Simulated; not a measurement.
# Vibrational modes of Ga₂Pt

Ga₂Pt in the cubic space group Fm3̄m, a = 5.919 Å. The arrows show how the atoms move in two of the vibrations at the zone centre; half a period later all arrows turn round. Modes computed with PBEsol by linear response (a plane-wave cutoff of 420 eV and 12 × 12 × 12 k-points), at the computed lattice constants.

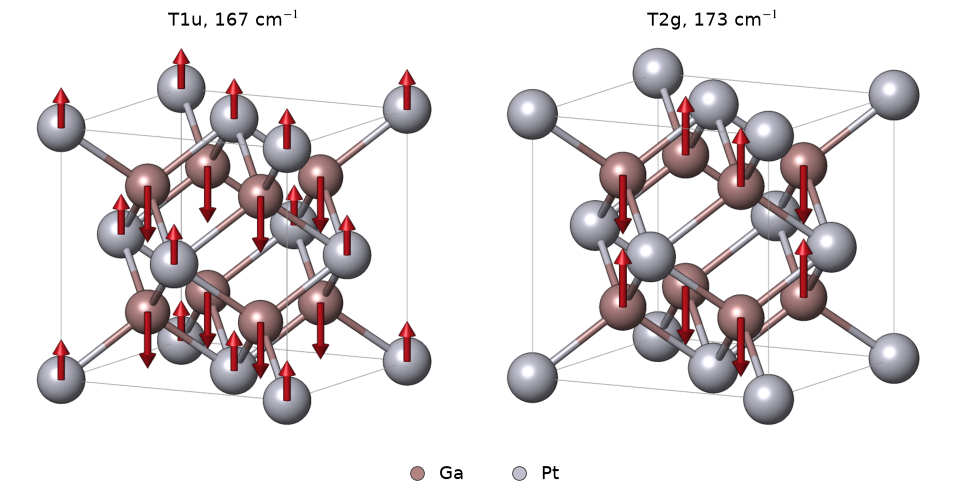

The T1u mode at 167 cm⁻¹ is threefold, so the motion can also point elsewhere; in it Ga has 58 % of the kinetic energy. The T2g mode at 173 cm⁻¹ is threefold, so the motion can also point elsewhere; in it only Ga atoms move.

Run time: 10 s on 4 threads of Intel Xeon 6975P-C (Granite Rapids), shared host (DFPT phonons, PBEsol, Ga2Pt, 3 atoms, k-mesh 12×12×12, cutoff 420 eV).
